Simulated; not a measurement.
# EuBr₂: which moments are parallel?

EuBr₂ in the tetragonal space group P4₂/mnm. Collinear spins, PBEsol+U. Red arrows stand for moments up, blue ones for moments down; the arrows' direction in space is only a way to draw them. Other atoms are drawn small. Thin lines mark a cell that repeats in the calculation.

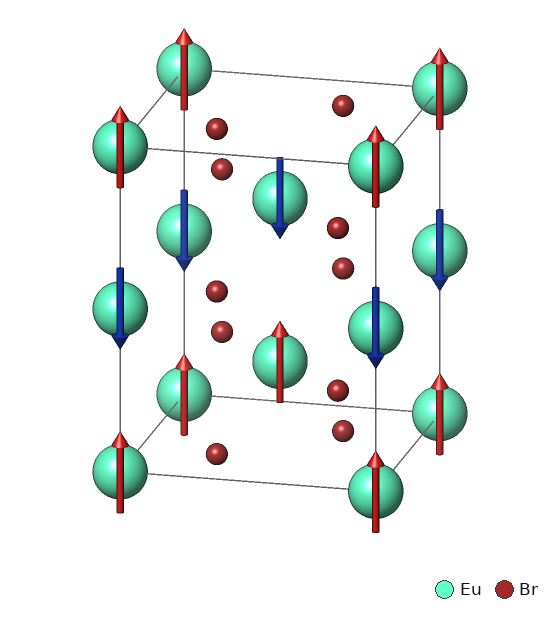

The Eu atoms carry 6.91 μB each, as the program attributes them to the atoms. Counted once each, as many moments point up as down, so the order is antiferromagnetic; the picture shows some atoms more than once. Seen from any one Eu atom, both Eu at 4.59 Å are antiparallel; of the 8 Eu at 5.51 Å, 4 are parallel and 4 antiparallel. Whether this order is the lowest in energy takes runs of other orders to tell.

Cost of the run (SCF, PBEsol+U, spin-polarised, EuBr2, 12 atoms, k-mesh 6×6×4, cutoff 420 eV): 3.3 min of wall time on 4 threads of Arm Neoverse V1, shared host.
